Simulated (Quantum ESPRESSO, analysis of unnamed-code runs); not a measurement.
# Vibrations at H_i in LaOF (P4/nmm) from displaced atoms (Quantum ESPRESSO), part 2 of 2

Aim: the highest vibrational modes at H_i in LaOF (P4/nmm), charge 0, from forces under small displacements. Model: a cell of 48 host atoms with 1 H put in.

Quantum ESPRESSO 7.5; Quantum ESPRESSO plane-wave DFT, LDA, GBRV 1.5 LDA potentials; relaxation and finite-displacement force constants of a defect supercell.

So far: Set-up; Relaxation.

### 3. Displaced atoms

Level of this step: Quantum ESPRESSO plane-wave DFT, LDA, GBRV 1.5 LDA potentials; single point of a defect supercell with one atom displaced (Quantum ESPRESSO).

Forces at +u and −u give one row of force constants by a central difference; the threshold is tighter, since small differences of forces are read.

3 atoms, the light atom and those nearest to it (O10, O45 and H49) are moved by ±0.015 Å along x, y and z, one at a time: 18 runs. The first:

The input, pw.in:

```
&CONTROL
  calculation = 'scf'
  prefix = 'pwscf'
  outdir = './tmp'
  pseudo_dir = './pseudo'
  tprnfor = .true.
  disk_io = 'low'
/
&SYSTEM
  ibrav = 0
  A = 8.00967598
  nat = 49
  ntyp = 4
  ecutwfc = 45
  ecutrho = 360
  nbnd = 201
  occupations = 'smearing'
  smearing = 'fd'
  degauss = 0.00073499
  nspin = 2
  starting_magnetization(1) = 0.0455
  starting_magnetization(2) = 0.0833
  starting_magnetization(3) = 0.0714
  starting_magnetization(4) = 0.5
  tot_magnetization = 1
  nosym = .true.
/
&ELECTRONS
  conv_thr = 1d-09
  electron_maxstep = 100
  mixing_beta = 0.3
  startingpot = 'file'
  startingwfc = 'file'
/
ATOMIC_SPECIES
La   138.9055 la_lda_v1.uspp.F.UPF
O     15.9990 o_lda_v1.2.uspp.F.UPF
F     18.9984 f_lda_v1.4.uspp.F.UPF
H      1.0080 h_lda_v1.4.uspp.F.UPF
CELL_PARAMETERS alat
   0.9999999996    0.0000000000    0.0000000000
   0.0000000000    0.9999999996    0.0000000000
   0.0000000000    0.0000000000    1.4270707491
ATOMIC_POSITIONS alat
La     0.2477704734   -0.0004448594    0.5127004221
La    -0.0019771484    0.2511892562    0.2049941952
[... 7 atom lines left out ...]
O      0.2710735062    0.2709538116    1.0736232026
[... 8 atom lines left out ...]
La     0.2221380087    0.5276192496    1.2509999053
[... 2 atom lines left out ...]
O      0.2530628776    0.7544905655    1.0716171437
[... 19 atom lines left out ...]
F      0.4930664925    0.5066320525    0.0021655630
[... 2 atom lines left out ...]
O      0.4849571843    0.4877154342    1.0745448361
[... 3 atom lines left out ...]
H      0.3885762200    0.3901222579    1.0783036541
K_POINTS gamma
```

On the command line:

```console
$ OMP_NUM_THREADS=1 mpirun -n 4 pw.x -in pw.in > pw.out
```

The program printed:

```text
[shortened: banners, details of potentials and solvers, and blank lines are left out]
[banner, memory and clock lines left out]
     gamma-point specific algorithms are used
     one sub-group per band group will be used
     bravais-lattice index     =            0
     lattice parameter (alat)  =      15.1361  a.u.
     unit-cell volume          =    4948.6524 (a.u.)^3
     number of atoms/cell      =           49
     number of atomic types    =            4
     number of electrons       =       385.00 (up: 193.00, down: 192.00)
     number of Kohn-Sham states=          201
     kinetic-energy cutoff     =      45.0000  Ry
     charge density cutoff     =     360.0000  Ry
     scf convergence threshold =      1.0E-09
     mixing beta               =       0.3000
     number of iterations used =            8  plain     mixing
     Exchange-correlation=  SLA  PZ   NOGX NOGC
                           (   1   1   0   0   0   0   0)
     crystal axes: (cart. coord. in units of alat)
[...]
total energy              =   -2938.69301632 Ry
     estimated scf accuracy    <       0.02660185 Ry
     total magnetization       =     1.00 Bohr mag/cell
[...]
iteration # 11     ecut=    45.00 Ry     beta= 0.30
[...]
k = 0.0000 0.0000 0.0000 ( 12586 PWs)   bands (ev):
   -21.0801 -21.0029 -20.8893 -20.8555 -20.8474 -20.7823 -20.7720 -20.7489
[...]
k = 0.0000 0.0000 0.0000 ( 12586 PWs)   bands (ev):
   -21.0654 -20.9762 -20.8685 -20.8420 -20.8298 -20.7635 -20.7586 -20.7381
[...]
the spin up/dw Fermi energies are    13.0434    9.3962 ev
!    total energy              =   -2938.69234000 Ry
     estimated scf accuracy    <          3.0E-10 Ry
[...]
total magnetization       =     1.00 Bohr mag/cell
     absolute magnetization    =     1.02 Bohr mag/cell
     convergence has been achieved in  11 iterations
     Forces acting on atoms (cartesian axes, Ry/au):
     atom    1 type  1   force =     0.00034901   -0.00005297    0.00008763
[...]
Total force =     0.008033     Total SCF correction =     0.000056
```

Force on H49 when it is itself moved (eV/Å):

| move | Fx | Fy | Fz |
| --- | --- | --- | --- |
| −x | 0.1215 | -0.0068 | -0.0470 |
| +x | -0.1314 | -0.0011 | 0.0661 |
| −y | -0.0106 | 0.1272 | 0.0567 |
| +y | -0.0049 | -0.1303 | -0.0368 |
| −z | -0.0564 | 0.0508 | 0.1154 |
| +z | 0.0566 | -0.0428 | -0.0965 |

### 4. The modes

The force constants among the moved atoms are symmetrised, corrected on the diagonal by the sum over all atoms, weighted by the masses and diagonalised.

Frequencies (cm⁻¹): 246, 286, 295, 336, 370, 506, 919, 1608, 1864.

The highest, neighbours within 1.3 cm⁻¹ together:

| mode (cm⁻¹) | modes | mostly on | share |
| --- | --- | --- | --- |
| 1864 | 1 | H49 | 1.00 |
| 1608 | 1 | H49 | 0.86 |
| 919 | 1 | H49 | 0.92 |
| 506 | 1 | 2 O atoms | 0.91 |
| 370 | 1 | 2 O atoms | 0.99 |
| 336 | 1 | 2 O atoms | 1.00 |
| 295 | 1 | 2 O atoms | 1.00 |
| 286 | 1 | 2 O atoms | 0.93 |

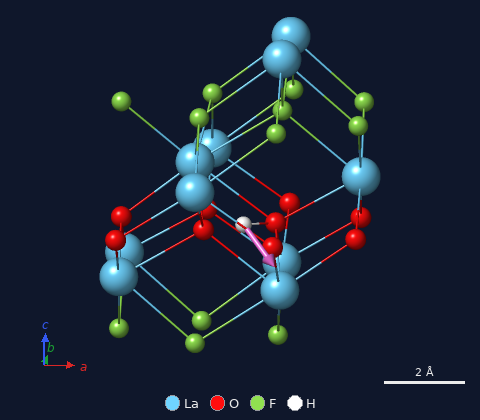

Displacements in the mode at 1864 cm⁻¹; arrows are exaggerated.

With one mass changed (modes that lie mostly on that atom and can be followed):

| atom | new mass (u) | mode (cm⁻¹) | with the new mass (cm⁻¹) | old over new |
| --- | --- | --- | --- | --- |
| H49 | 2.014 | 1864 | 1322 | 1.410 |
| H49 | 2.014 | 1608 | 1219 | 1.319 |
| H49 | 2.014 | 919 | 677 | 1.357 |

### 5. Outcome

```json
{
  "atoms displaced": "3",
  "highest modes": "1864, 1608, 919, 506 cm⁻¹",
  "highest mode lies on": "H49, share 1.00"
}
```

In words: The highest mode lies at 1864 cm⁻¹, with a share of 1.00 on H49. In the relaxed cell the nearest neighbours of H49 are O45 at 1.10 Å, O10 at 1.35 Å and La32 at 2.19 Å. Whether the electrons beyond those of H⁺ bind to the hydrogen or fill the cell's lowest conduction state wasn't tested here. A mass of 2.01 u on H49 moves the 1864 cm⁻¹ mode to 1322 cm⁻¹, a ratio of 1.410 against 1.414 for the atom alone on a fixed wall. The host's spectrum isn't part of this session; modes inside it are discrete here only because the other atoms are held. Limits: harmonic modes at zero temperature, one cell at the zone centre, and LDA's own bond lengths, which move frequencies by a few per cent; hydrogen in a bridge or a short hydrogen bond is strongly anharmonic, and modes on the outer displaced atoms depend on the cut.

[Logs are printed without paths, hosts, clocks, repeated set-up lines and the standing remarks that a program may print on its own settings, such as how far it seeks lower states.]

[Hosts, paths, dates, database ids (printed as entryN), source tags and the programs' standing remarks are cut or masked in the printed files.]
